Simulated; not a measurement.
# LiCl: reflectivity and absorption

LiCl in the cubic space group Fm3̄m; a = 5.130 Å. The run used r²SCAN, for independent particles, on a mesh of 10 × 10 × 10 k-points, with Gaussian lines of 0.17 eV full width. The curves follow from the dielectric function.

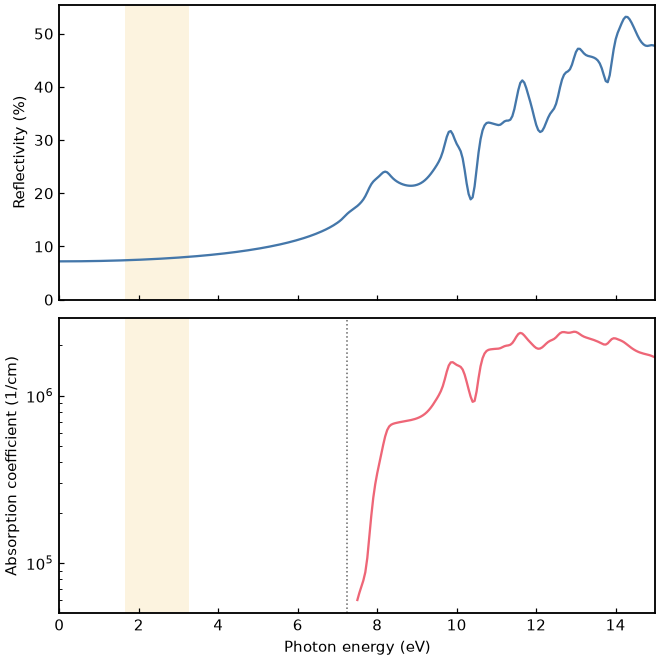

At normal incidence a surface in air reflects 7.5 % of light of 2.0 eV. In the range shown reflectivity peaks at 14.2 eV with 53 %. The dotted line marks the smallest vertical gap on the mesh, 7.23 eV. The absorption curve is drawn from 7.5 eV on, since nearer the gap the width of the lines shapes it. At 8.5 eV the coefficient is 690000 per cm, so the intensity falls to 1/e within 14.5 nm. Visible light is shaded. All of it lies below the calculated gap, so a perfect crystal would be colourless at this level.

Small bumps, above all near the onset, can be left over from the k-mesh. The attraction between electron and hole is left out; with a gap this wide it binds excitons that shape the first part of a measured spectrum. Local fields are left out too. r²SCAN as a rule gives too small a gap, so direct absorption probably starts at a higher energy in the real crystal.

Run time: 3.9 s on 4 threads of Intel Xeon Platinum 8488C (Sapphire Rapids), shared host (SCF and optical response, r2SCAN, LiCl, 2 atoms, k-mesh 8×8×8, cutoff 500 eV, dense mesh 10×10×10).
